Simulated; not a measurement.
# From PBE to G0W0: ZrO2 (P4_2/nmc)

Aim: the quasiparticle gap of ZrO2 (P4_2/nmc), starting from PBE.

Method: PBE, then G0W0 on it, plane waves, PAW.

### 1. Starting point

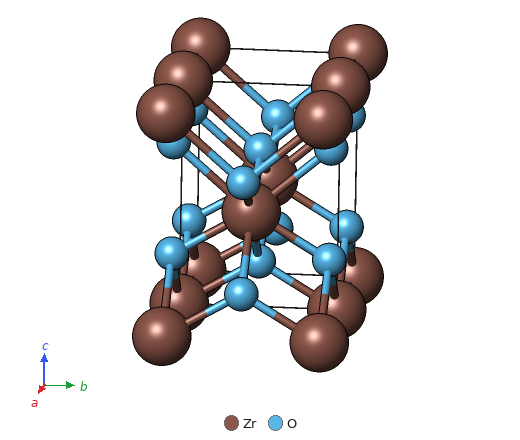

The starting structure, seen slightly off an axis (zirconium brown, oxygen blue). 2×1×1 cells are drawn. Some periodic images of atoms are drawn too.

The cell and positions come from the Crystallography Open Database and are kept as given unless a step says otherwise. This is not the form that ZrO2 usually takes at ambient conditions.

### 2. Bands along the symmetry lines

Levels along a band path and on the mesh show where this functional puts the band edges.

This step: DFT, PBE, plane waves, PAW; PAW set soft_1.

File input.yaml:

```yaml
crystal:
  lattice:
    - [3.5961, 0.0, 0.0]
    - [0.0, 3.5961, 0.0]
    - [0.0, 0.0, 5.177]
  atoms:
    - { symbol: Zr, position: [0.0, 0.0, 0.0] }
    - { symbol: Zr, position: [0.5, 0.5, 0.5] }
    - { symbol: O, position: [0.0, 0.5, 0.203] }
    - { symbol: O, position: [0.0, 0.5, 0.703] }
    - { symbol: O, position: [0.5, 0.0, 0.297] }
    - { symbol: O, position: [0.5, 0.0, 0.797] }
kpoints:
  mp_grid: { grid: [6, 6, 4] }
  band_path:
    path:
      - [[0.0, 0.0, 0.0], [0.0, 0.5, 0.0], [0.5, 0.5, 0.0], [0.0, 0.0, 0.0], [0.0, 0.0, 0.5], [0.0, 0.5, 0.5], [0.5, 0.5, 0.5], [0.0, 0.0, 0.5]]
      - [[0.0, 0.5, 0.0], [0.0, 0.5, 0.5]]
      - [[0.5, 0.5, 0.0], [0.5, 0.5, 0.5]]
    npoints: 10
hamiltonian:
  xc: pbe
  pseudopotentials: { kind: paw, paw: { folder: soft_1 } }
scf:
  occupations: { method: fermi_dirac, width: 0.02 }
  n_extra_bands: 6
output:
  eigenvalues: true
  write_density: true
  write_potential: true
  elf: true
  volumetric_format: npy
```

Command:

```
$ dft run input.yaml --threads 4 --pin off --max-ram 138240MiB --backend cuda --events-out ev --progress --plain --runs-dir out --devices 1 --max-vram 26GiB
```

Numbers of over 12 decimals in the logs are rounded to 6 here.

The program printed:

```text
scf.n_extra_bands = 6 over 24 filled bands (N_el = 48.0): the run solves 30 bands
GPUs: using 1 of 1 available (devices: 1).
Engine: dft, x86_64-unknown-linux-gnu
Pseudopotentials: kind: paw
Pseudopotential: Zr, paw, valence charge 12, recommended cutoff 420 eV (normal), soft_1/Zr.paw
Pseudopotential: O, paw, valence charge 6, recommended cutoff 420 eV (normal), soft_1/O.paw
Functional definition: PBE
  parameter kappa = 0.804
  parameter beta = 0.066725
  exchange = pbe_x(kappa = kappa, mu = beta*pi^2/3)
  correlation = pbe_c(beta = beta)
device memory: the entry about to start is reckoned to put 1.2 GiB on a device that reports 31.2 GiB free (of which the cap on the GPU budget leaves the run 26.0 GiB)
GPU FFT provider: cuFFT
GPU libraries: cuBLAS 13.8.2, cuFFT 12.4.0, cuSOLVER 12.3.4
Crystal: 6 atoms, lattice volume = 66.949 Å³
Basis set: ecut = 420 eV, 1297 PW (Γ)
Bands: 30, of which v1, the nominal top of the filled ones, is band 24 counted from 1 (23 counted from 0)
Symmetry: 16 space group operations
Space group: P42/nmc (ITA 137), of the structure as read, at distance tolerance 4.1e-5 Å
k-points: 30 of 144
Non-local potential: Zr, projectors of the file, l = 0: 3, l = 1: 2, l = 2: 2, l = 3: 1
Non-local potential: O, projectors of the file, l = 0: 2, l = 1: 2, l = 2: 1
PAW form: soft (Blöchl's): semilocal exchange-correlation on the pseudo side does not see the compensation charge
PAW one-centre angular grid: Zr, 590 points (default); XC on 64 Gauss nodes
PAW one-centre angular grid: O, 110 points (default); XC on 64 Gauss nodes
Initial density: superposition of atomic densities (chi_scale 0.1, normalization cell, long waves kept (reshape's long-wave potential 0.00 eV rms))
Initial wavefunctions: pseudopotential atomic-orbital guess
GPU buffer pool allocated for 22500 grid points (all kernels)
GPU transforms: local potential and band sums: pruned to the plane-wave sphere, on 25×25×36
Functional: x = pbe(κ = 0.804, μ = 0.219515), c = pbe(β = 0.066725)
SCF iter   1: F=—  HF=-10648.066579 eV  |F-HF|=—  |Δ(HF+E_count)|=         —  Δρ=5.97e-2  dr2=2.22e0  ethr=3.10e-3  ⟨swp⟩=5.9  Hψ=3722  notcnv=0
preconditioner: auto → Resta (q_TF=auto, 2.581 Å⁻¹)  ε∞=4.2  [insulator: Δε(μ)=4.253 eV  Ē_g=16.939 eV  σ=0.020 eV  W_gap=1.00  n_scr=20 (ndim 8)  ℏωp=30.1 eV  f_vac=0.000  D(μ)=0.00/eV (n_scr^D=0)  ε∞_Penn≈4.2]
SCF iter   2: F=—  HF=-10647.873107 eV  |F-HF|=—  |Δ(HF+E_count)|=   1.93e-1  Δρ=3.41e-2  dr2=5.39e-1  ethr=3.10e-3  ⟨swp⟩=2.3  Hψ=1568  notcnv=0  defer=56
SCF iter   3: F=—  HF=-10647.878331 eV  |F-HF|=—  |Δ(HF+E_count)|=   5.22e-3  Δρ=1.46e-2  dr2=1.74e-1  ethr=1.12e-3  ⟨swp⟩=2.1  Hψ=1323  notcnv=0  defer=60
SCF iter   4: F=—  HF=-10647.869616 eV  |F-HF|=—  |Δ(HF+E_count)|=   8.72e-3  Δρ=3.23e-3  dr2=6.31e-3  ethr=3.62e-4  ⟨swp⟩=2.0  Hψ=1440  notcnv=0  defer=60
SCF iter   5: F=—  HF=-10647.875597 eV  |F-HF|=—  |Δ(HF+E_count)|=   5.98e-3  Δρ=6.39e-4  dr2=2.53e-4  ethr=1.31e-5  ⟨swp⟩=2.0  Hψ=1315  notcnv=0  defer=60
SCF iter   6: F=—  HF=-10647.875883 eV  |F-HF|=—  |Δ(HF+E_count)|=   2.86e-4  Δρ=1.38e-4  dr2=8.98e-6  ethr=5.28e-7  ⟨swp⟩=2.4  Hψ=1446  notcnv=0  defer=60
SCF iter   7: F=—  HF=-10647.875938 eV  |F-HF|=—  |Δ(HF+E_count)|=   5.51e-5  Δρ=1.63e-5  dr2=9.51e-8  ethr=2.08e-10  ⟨swp⟩=7.5  Hψ=3854  notcnv=0
SCF iter   8: F=-10647.875939 eV  HF=-10647.875939 eV  |F-HF|=7.73e-9  |Δ(HF+E_count)|=   4.34e-7  Δρ=2.22e-6  dr2=1.54e-9  ethr=1.98e-10  ⟨swp⟩=1.8  Hψ=2857  notcnv=0
SCF 1 converged in 8 iterations: F = -10647.875939 eV  dr2 = 1.54e-9
  greatest PAW one-centre occupation: 0.997 electrons in one spin orbital (limit 2), on the Zr atom at site 1 (counted from 0), in its partial waves of l = 0
device memory: the entry about to start is reckoned to put 2.5 GiB on a device that reports 31.1 GiB free (of which the cap on the GPU budget leaves the run 26.0 GiB)
NSCF: frozen V_eff on 93 k-points, pencils in batches of 32, up to order 132
SCF converged after 8 iterations
Free energy (F): -10647.875939 eV
Harris-Foulkes:  -10647.875939 eV  (|F-HF|=7.73e-9)
Internal energy: -10647.875939 eV  (E = F + TS)
E sigma→0 (E₀):  -10647.875939 eV
Fermi energy:    13.297099 eV
--- Per-component energies (eV) ---
  E_band       = -138.526484
  E_kinetic    = 1313.153124
  E_local      = -2271.389211  (includes V_loc(G=0)·N_el)
  E_nonlocal   = 353.002097
  E_hartree    = 782.456362
  E_xc         = -600.686844
  E_vxc        = -737.499555  (∫ρ·V_xc dr)
  E_paw        = -6577.544146  (= ΣΔE_a)
  E_vpaw       = -360.708965  (= ΣTr[D̂ρ^β])
  E_aug_tail   = 0.003083  (compensation charges beyond the density's cutoff)
  E_ewald      = -3646.870405
  E_smearing   = -0.000000  (= −TS)
  E_closure    = 0.000000  (closes the sum)
  Σ components = -10647.875939   (vs F -10647.875939, Δ=0.00e0)
--- Band table (eV; the first three rows and the last of 30) ---
  k-point 0: bands = [... 20 lower, 10.7261, 11.1513, 11.1513, 11.1525, 15.2874, 15.8091, 16.3963, 16.5369, ... 2 higher]
  k-point 1: bands = [... 20 lower, 10.4524, 10.4524, 11.1948, 11.1948, 15.4442, 16.0376, 16.3215, 16.4661, ... 2 higher]
  k-point 2: bands = [... 20 lower, 10.7685, 10.7685, 11.2379, 11.2379, 15.8543, 15.8543, 16.4266, 16.4266, ... 2 higher]
  k-point 29: bands = [... 20 lower, 9.8833, 9.8833, 11.2333, 11.2333, 16.4406, 16.4406, 16.8489, 16.8489, ... 2 higher]
```

Run time: 3.4 s. Hardware: 1 × NVIDIA H100 80GB HBM3 (shared by 3 runs) with 4 threads of AMD EPYC 7R13 (Zen 3), shared host; peak memory 0.92 GiB.

This step gave:

| Quantity | Value |
| --- | --- |
| filled bands | 24 |
| gap | 4.019 eV |
| valence top at | k = (0.200, 0.200, 0.000) |
| conduction bottom at | Γ |
| least direct gap | 4.135 eV |

Over mesh and path the gap is 4.019 eV, from k = (0.200, 0.200, 0.000) to k = Γ. The least direct gap found is 4.135 eV, at k = Γ. On the 6×6×4 mesh alone the same run gives 4.034 eV, so that mesh misses an edge of PBE: 4.034 − 4.019 = +0.015 eV.

The electronic bands at the labelled points (eV, zero at the top of the highest nominally filled band):

| point | band 21 | band 22 | band 23 | band 24 | band 25 | band 26 | band 27 | band 28 |
| --- | --- | --- | --- | --- | --- | --- | --- | --- |
| Γ | -0.54 | -0.12 | -0.12 | -0.12 | 4.02 | 4.54 | 5.13 | 5.27 |
| X | -1.44 | -1.44 | -0.11 | -0.11 | 4.44 | 4.44 | 5.38 | 5.38 |
| M | -0.86 | -0.86 | -0.29 | -0.29 | 5.13 | 5.13 | 5.33 | 5.33 |
| Γ | -0.54 | -0.12 | -0.12 | -0.12 | 4.02 | 4.54 | 5.13 | 5.27 |
| Z | -0.50 | -0.50 | -0.03 | -0.03 | 4.59 | 4.59 | 5.16 | 5.16 |
| R | -1.28 | -1.28 | -0.90 | -0.90 | 4.56 | 4.56 | 4.82 | 4.82 |
| A | -1.39 | -1.39 | -0.04 | -0.04 | 5.17 | 5.17 | 5.58 | 5.58 |
| Z | -0.50 | -0.50 | -0.03 | -0.03 | 4.59 | 4.59 | 5.16 | 5.16 |
| jump to X | -1.44 | -1.44 | -0.11 | -0.11 | 4.44 | 4.44 | 5.38 | 5.38 |
| R | -1.28 | -1.28 | -0.90 | -0.90 | 4.56 | 4.56 | 4.82 | 4.82 |
| jump to M | -0.86 | -0.86 | -0.29 | -0.29 | 5.13 | 5.13 | 5.33 | 5.33 |
| A | -1.39 | -1.39 | -0.04 | -0.04 | 5.17 | 5.17 | 5.58 | 5.58 |

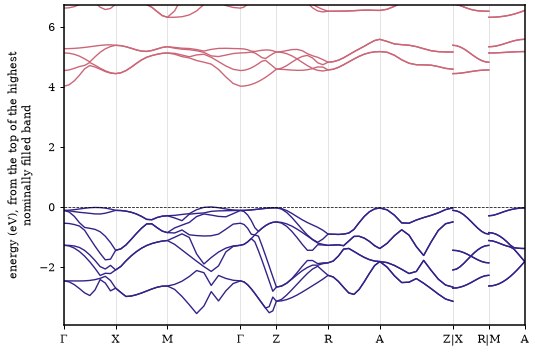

Electronic bands along the path; lines of filled and empty bands in two colours.

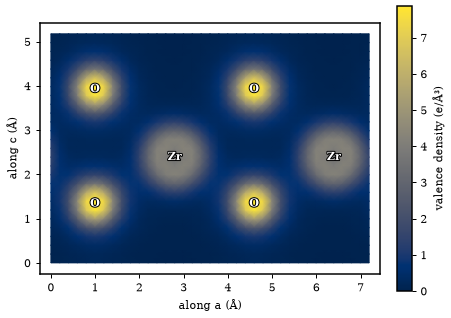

Valence density in the ac plane at fractional y = 0.000, with atoms of Zr and O within 0.2 Å of it. It is the smooth field of the valence electrons, not physical close to the nuclei. The map starts off the cell's origin, so that atoms lie inside it.

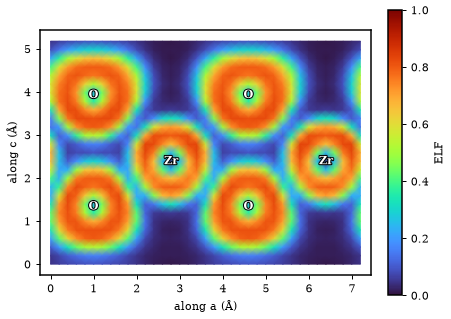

ELF in the ac plane at fractional y = 0.000, with atoms of Zr and O within 0.2 Å of it. It is the smooth field of the valence electrons, not physical close to the nuclei. The map starts off the cell's origin, so that atoms lie inside it.

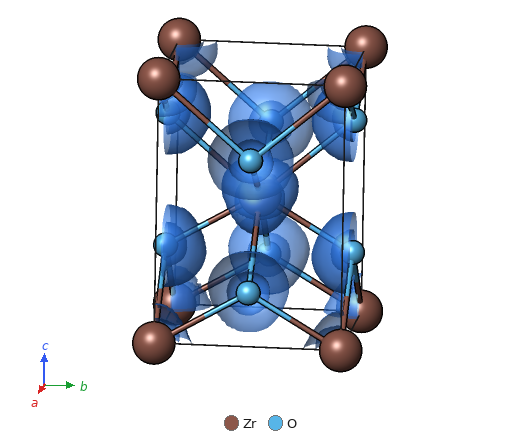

Surface of ELF = 0.75.

### 3. One-shot GW

G0W0 replaces the xc potential by a self-energy built once from the orbitals of the start. Levels are corrected in the window of bands that the input names, at points of the mesh.

This step: G0W0 on PBE, plane waves, PAW.

File input.yaml:

```yaml
crystal:
  lattice:
    - [3.5961, 0.0, 0.0]
    - [0.0, 3.5961, 0.0]
    - [0.0, 0.0, 5.177]
  atoms:
    - { symbol: Zr, position: [0.0, 0.0, 0.0] }
    - { symbol: Zr, position: [0.5, 0.5, 0.5] }
    - { symbol: O, position: [0.0, 0.5, 0.203] }
    - { symbol: O, position: [0.0, 0.5, 0.703] }
    - { symbol: O, position: [0.5, 0.0, 0.297] }
    - { symbol: O, position: [0.5, 0.0, 0.797] }
kpoints:
  mp_grid: { grid: [6, 6, 4] }
hamiltonian:
  xc: pbe
  pseudopotentials: { kind: paw, source: dft }
scf:
  occupations: { method: fixed }
gw:
  n_empty_bands: 1126
  ecut_chi: 380
  qp_bands: [v2, c2]
  qp_kpoints: band_edges
  screening: { model: contour_deformation }
```

The program printed:

```text
GPUs: using 1 of 1 available (devices: 1).
[...]
GPU FFT provider: cuFFT
GPU libraries: cuBLAS 13.8.2, cuFFT 12.4.0, cuSOLVER 12.3.4
Crystal: 6 atoms, lattice volume = 66.949 Å³
Basis set: ecut = 930 eV, 4265 PW (Γ)
Bands: 30, of which v1, the nominal top of the filled ones, is band 24 counted from 1 (23 counted from 0)
Symmetry: 16 space group operations
[...]
k-points: 30 of 144
[...]
GPU buffer pool allocated for 96000 grid points (all kernels)
[...]
SCF iter   1: F=—  HF=-10649.488817 eV  |F-HF|=—  |Δ(HF+E_count)|=         —  Δρ=6.13e-2  dr2=2.34e0  ethr=3.10e-3  ⟨swp⟩=4.2  Hψ=3456  notcnv=0  defer=82
[...]
SCF iter   8: F=-10649.101812 eV  HF=-10649.101812 eV  |F-HF|=2.15e-8  |Δ(HF+E_count)|=   8.26e-7  Δρ=4.72e-6  dr2=8.39e-9  ethr=2.08e-10  ⟨swp⟩=9.0  Hψ=3446  notcnv=0
SCF 1 converged in 8 iterations: F = -10649.101812 eV  dr2 = 8.39e-9
[...]
NSCF: frozen V_eff on 30 k-points, pencils in batches of 32, up to order 120
the band table was solved once the SCF had ended and its energy, with any forces and stress, was formed, with the checks that follow a solve (3646 applications of the Hamiltonian). They found nothing against the state; the energy, forces and stress were not computed again (output.eigenvalues in the input reference)
[...]
NSCF: frozen V_eff on 30 k-points
G₀W₀ screening: q 1/30
[... further progress lines ...]
SCF converged after 8 iterations
Free energy (F): -10649.101812 eV
[...]
Internal energy: -10649.101812 eV  (E = F + TS)
E sigma→0 (E₀):  -10649.101812 eV
Fermi energy:    11.213042 eV
[...]
--- Band table (eV; the first three rows and the last of 30) ---
  k-point 0: bands = [... 20 lower, 10.6840, 11.1094, 11.1094, 11.1114, 15.2399, 15.7640, 16.3501, 16.5007, ... 2 higher]
  k-point 1: bands = [... 20 lower, 10.4123, 10.4123, 11.1534, 11.1534, 15.3979, 15.9930, 16.2830, 16.4211, ... 2 higher]
  k-point 2: bands = [... 20 lower, 10.7283, 10.7283, 11.1967, 11.1967, 15.8114, 15.8114, 16.3824, 16.3824, ... 2 higher]
  k-point 29: bands = [... 20 lower, 9.8420, 9.8420, 11.1903, 11.1903, 16.4009, 16.4009, 16.8064, 16.8064, ... 2 higher]
--- G₀W₀: contour deformation, 7 samples at zero and on the imaginary axis and 1 off it, 144 q-points, 1126 empty bands' worth ---
  eigenvalues of the whole cell's RPA ε∞ on this k-mesh (on a slab, of 1 + 4πα/V) = 4.9220, 5.4815, 5.4815; static W/v taken at q = 0 is 0.189195
  bands read: the sum over 1150 bands ends inside a degenerate multiplet in 2 slots, whose members it reads at an even weight; the widest, k=29: bands 1149 to 1152 (counted from 1) at 2/4 each
  gw.qp_kpoints: band_edges: 25 of 30 stored k-points solved, in 1 pass; an edge of the gap read off the rows below is read off those points alone
    valence top: of the k-points left out ik 19 came nearest to being solved in a further pass, in band 23 (counted from 1, as in the quasiparticle table): it holds the edge there only if its correction is more favourable than any solved in that band by at least 0.527 eV; those differ by 0.055 eV
    conduction bottom: of the k-points left out ik 11 came nearest to being solved in a further pass, in band 26 (counted from 1, as in the quasiparticle table): it holds the edge there only if its correction is more favourable than any solved in that band by at least 0.437 eV; those differ by 0.177 eV
    ik  band        ε_KS         Σx   Σc(E_QP)       V_xc       Z   E_QP_lin       E_QP  E_QP is
     0    23     11.1094   -25.7288     3.9696   -20.7107  0.7508    10.0471    10.0611  root
     0    24     11.1114   -26.3263     4.0595   -21.2121  0.7520    10.0427    10.0568  root
     0    25     15.2399   -10.5880    -5.6772   -16.9397  0.8023    15.9192    15.9145  root
     0    26     15.7640   -11.0324    -5.3365   -16.9346  0.7944    16.3330    16.3297  root
     1    23     11.1534   -25.8118     3.9695   -20.7993  0.7506    10.0965    10.1104  root
     1    24     11.1534   -25.8118     3.9695   -20.7993  0.7506    10.0965    10.1104  root
     1    25     15.3979   -10.6125    -5.7676   -17.0705  0.8001    16.0933    16.0882  root
     1    26     15.9930   -11.3517    -5.4459   -17.3966  0.7904    16.5959    16.5920  root
     2    23     11.1967   -25.8896     3.9698   -20.8833  0.7503    10.1466    10.1602  root
     2    24     11.1967   -25.8896     3.9698   -20.8833  0.7503    10.1466    10.1602  root
     2    25     15.8114   -10.7085    -6.0077   -17.4467  0.7940    16.5482    16.5419  root
     2    26     15.8114   -10.7085    -6.0077   -17.4467  0.7940    16.5482    16.5419  root
     3    23     11.0411   -25.7504     3.9167   -20.7875  0.7531     9.9811     9.9948  root
     3    24     11.1675   -26.3772     4.0524   -21.2726  0.7522    10.1014    10.1153  root
     3    25     15.6782   -11.6091    -5.5534   -17.8319  0.7933    16.3524    16.3476  root
     3    26     15.9148   -11.3777    -5.3845   -17.3514  0.7916    16.5077    16.5040  root
     4    23     10.7116   -25.0548     3.8694   -20.1410  0.7510     9.6527     9.6672  root
     4    24     10.9741   -25.7118     3.9877   -20.6769  0.7506     9.9128     9.9271  root
     4    25     15.7137   -11.3222    -5.6841   -17.6936  0.7938    16.4061    16.4010  root
     4    26     16.0427   -11.5629    -5.4598   -17.6366  0.7897    16.6608    16.6566  root
     5    23     10.8097   -25.3496     3.9266   -20.3782  0.7502     9.7504     9.7649  root
     5    24     10.9752   -25.6620     3.9896   -20.6253  0.7500     9.9139     9.9282  root
     5    25     15.7779   -10.7208    -5.9393   -17.3802  0.7953    16.5040    16.4980  root
     5    26     16.0851   -11.3212    -5.9560   -18.0107  0.7880    16.8251    16.8186  root
     6    23     10.9898   -25.8628     3.9434   -20.8820  0.7524     9.9387     9.9524  root
     6    24     11.2083   -26.3817     4.0353   -21.2976  0.7525    10.1458    10.1595  root
     6    25     15.8358   -11.3314    -5.4837   -17.4434  0.7948    16.4681    16.4640  root
     6    26     15.8737   -11.2614    -5.6985   -17.6434  0.7941    16.5624    16.5572  root
     7    23     10.4581   -25.5643     4.1204   -20.3557  0.7492     9.3533     9.3700  root
     7    24     10.8429   -25.8335     4.0359   -20.7426  0.7508     9.7733     9.7880  root
     7    25     15.8100   -11.2345    -5.5683   -17.4489  0.7952    16.4606    16.4561  root
     7    26     16.0780   -11.5589    -5.7675   -18.0303  0.7892    16.7875    16.7818  root
     9    23     11.1135   -26.2030     4.0105   -21.1464  0.7523    10.0536    10.0675  root
     9    24     11.1135   -26.2030     4.0105   -21.1464  0.7523    10.0536    10.0675  root
     9    25     15.6632   -10.8581    -5.6303   -17.1441  0.7988    16.3235    16.3190  root
     9    26     15.6632   -10.8581    -5.6303   -17.1441  0.7988    16.3235    16.3190  root
    10    23     10.7499   -26.0209     4.1301   -20.8173  0.7498     9.6609     9.6765  root
    10    24     10.7499   -26.0209     4.1301   -20.8173  0.7498     9.6609     9.6765  root
    10    25     15.7306   -10.8156    -5.7255   -17.2147  0.7975    16.4093    16.4043  root
    10    26     15.7306   -10.8156    -5.7255   -17.2147  0.7975    16.4093    16.4043  root
[...]
27    23     10.9296   -25.8395     3.8277   -20.9579  0.7571     9.8624     9.8757  root
    27    24     10.9296   -25.8395     3.8277   -20.9579  0.7571     9.8624     9.8757  root
    27    25     16.3528   -11.8075    -5.7779   -18.2746  0.7822    17.0478    17.0420  root
    27    26     16.3528   -11.8075    -5.7779   -18.2746  0.7822    17.0478    17.0420  root
    28    23     11.0974   -26.0829     3.8758   -21.1666  0.7555    10.0439    10.0569  root
    28    24     11.0974   -26.0829     3.8758   -21.1666  0.7555    10.0439    10.0569  root
    28    25     16.3769   -11.5668    -5.9802   -18.2679  0.7820    17.1046    17.0979  root
    28    26     16.3769   -11.5668    -5.9802   -18.2679  0.7820    17.1046    17.0979  root
    29    23     11.1903   -26.1806     3.8890   -21.2588  0.7549    10.1448    10.1575  root
    29    24     11.1903   -26.1806     3.8890   -21.2588  0.7549    10.1448    10.1575  root
    29    25     16.4009   -11.4214    -6.1155   -18.2799  0.7818    17.1512    17.1439  root
    29    26     16.4009   -11.4214    -6.1155   -18.2799  0.7818    17.1512    17.1439  root
```

Wall time 6.4 min (1 × NVIDIA H100 80GB HBM3 (shared by 3 runs) with 4 threads); peak memory 9.2 GiB; 13 min of CPU time.

This step gave:

- bands summed: 1150
- RPA ε∞ on this mesh (eigenvalues): 4.922, 5.482, 5.482
- plane waves in the screening matrix: 1109
- q-points in the mesh: 144
- G0W0 gap over the corrected points: 5.752 eV
- k of the valence top: 0.1667, 0.1667, 0
- k of the conduction bottom: 0, 0, 0
- starting gap on the mesh: 4.027 eV
- Z at the valence top: 0.7523
- Z at the conduction bottom: 0.8023
- least direct G0W0 gap over the corrected points: 5.853 eV

Over 25 of 30 irreducible mesh points the G0W0 gap is 5.752 eV, from k = (0.167, 0.167, 0.000) to k = Γ. The PBE gap of this run on the mesh is 4.027 eV. The two states that bound the G0W0 gap lie that far apart at the start, so the correction of the gap is 5.752 − 4.027 = +1.725 eV. The start of this run differs from the step before in files (soft_1 PAW and hard PAW) and plane-wave cutoff (420 eV and 930 eV).

Labels follow the order of the start: v1 is the top filled band, c1 the lowest empty one; levels that stay degenerate share a row, the window can cut a multiplet, doubted levels are not marked in this list, bands outside the window were not corrected, and the list may be a part of the corrected levels. The levels before and after the correction (eV, zero at the valence-band top of each column):

|  | conduction bottom | valence top |
| --- | --- | --- |
| Kohn-Sham | 4.03 | 0.00 |
| G0W0 | 5.75 | 0.00 |

|  | level | occupation | energy (eV) |
| --- | --- | --- | --- |
| Kohn-Sham | Γ v2 | 2 | -0.104 |
| Kohn-Sham | Γ v1 | 2 | -0.102 |
| Kohn-Sham | Γ c1 | 0 | 4.027 |
| Kohn-Sham | Γ c2 | 0 | 4.551 |
| Kohn-Sham | (0.167 0.167 0) v2 | 2 | -0.121 |
| Kohn-Sham | (0.167 0.167 0) v1 | 2 | 0.000 |
| Kohn-Sham | (0.167 0.167 0) c1 | 0 | 4.660 |
| Kohn-Sham | (0.167 0.167 0) c2 | 0 | 4.900 |
| G0W0 | Γ v2 | 2 | -0.102 |
| G0W0 | Γ v1 | 2 | -0.106 |
| G0W0 | Γ c1 | 0 | 5.752 |
| G0W0 | Γ c2 | 0 | 6.167 |
| G0W0 | (0.167 0.167 0) v2 | 2 | -0.123 |
| G0W0 | (0.167 0.167 0) v1 | 2 | 0.000 |
| G0W0 | (0.167 0.167 0) c1 | 0 | 6.399 |
| G0W0 | (0.167 0.167 0) c2 | 0 | 6.567 |

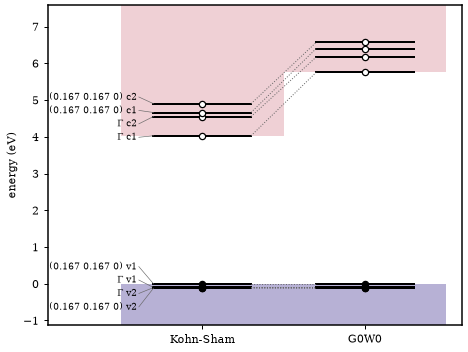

Levels before and after the correction. Shaded: valence and conduction bands. Filled marks are occupied levels, open marks empty ones.

The parts of the quasiparticle energy for the two states that bound the G0W0 gap, in eV on the run's own scale (QP = start + Σx + Σc − Vxc, with Σc at the quasiparticle energy):

| edge | k | band | start | Σx | Σc | Vxc | Z | QP |
| --- | --- | --- | --- | --- | --- | --- | --- | --- |
| valence top | (0.167, 0.167, 0.000) | 24 | 11.213 | −26.439 | 4.052 | −21.336 | 0.752 | 10.163 |
| conduction bottom | Γ | 25 | 15.240 | −10.588 | −5.677 | −16.940 | 0.802 | 15.915 |

(Continued in part 2 of 2.)

[Paths, hosts, dates, memory and timing lines, banners, echoed tables and standing remarks are left out of the program output.]

[Logs are printed without paths, hosts, clocks, repeated set-up lines and the standing remarks that a program may print on its own settings, such as how far it seeks lower states.]

[Runs of the session that timed out or met a known fault of the program may be left out.]

[Cells called generated may have been cut or substituted from an entry of the Crystallography Open Database or the Materials Project.]

[Hosts, paths, dates, database ids (printed as entryN), source tags and the programs' standing remarks are cut or masked in the printed files.]

[Where an RPA ε∞ is given, it is that of the G0W0 mesh and is not shown converged in it. Names of k-points follow the symmetry that the program found, which can be lower than the space group named. Band edges on a path are those of the sampled points; other points can move an edge, and change direct to indirect where valleys lie close.]

[Hybrid gaps are those of their k-mesh and are not shown converged in it.]
